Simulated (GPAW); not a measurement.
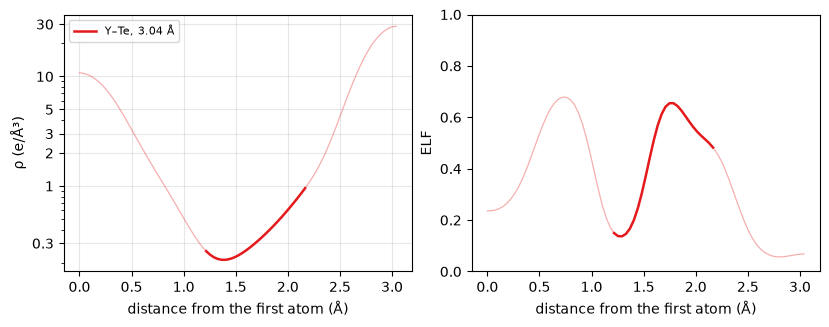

YTe. Valence electron density and ELF along straight lines between neighbouring atoms. Thin, pale parts lie inside the atomic spheres.

Space group Fm-3m; computed pressure about 2 GPa in this cell.

These are results of Kohn-Sham DFT of a periodic cell, PBE, GPAW PAW data sets (gpaw-data 1.2.1), other valence (GPAW), not measurements.

The density is the valence pseudo-density of a PAW calculation; it isn't the true density close to the nuclei.

```yaml
crystal:
  lattice:
    - [6.08000, 0.00000, 0.00000]
    - [0.00000, 6.08000, 0.00000]
    - [0.00000, 0.00000, 6.08000]
  atoms:
    - { symbol: Te, position: [0.00000, 0.00000, 0.00000] }
    - { symbol: Te, position: [0.50000, 0.50000, 0.00000] }
    - { symbol: Te, position: [0.50000, 0.00000, 0.50000] }
    - { symbol: Te, position: [0.00000, 0.50000, 0.50000] }
    - { symbol: Y, position: [0.50000, 0.00000, 0.00000] }
    - { symbol: Y, position: [0.00000, 0.50000, 0.00000] }
    - { symbol: Y, position: [0.00000, 0.00000, 0.50000] }
    - { symbol: Y, position: [0.50000, 0.50000, 0.50000] }
```

Q: What can be read from the curves?

A: Y–Te (3.04 Å): ρ at the midpoint is about 0.23 e/Å³; the ELF peaks at about 0.65 in the valence shell of Te, 1.3 Å from its nucleus, and drops to about 0.15 between the two atoms.

The GPAW run behind this (2 atoms in its input) needed 8.7 s (wall time) on one thread of Arm Neoverse V1. The host was shared with other jobs, which can slow a run.
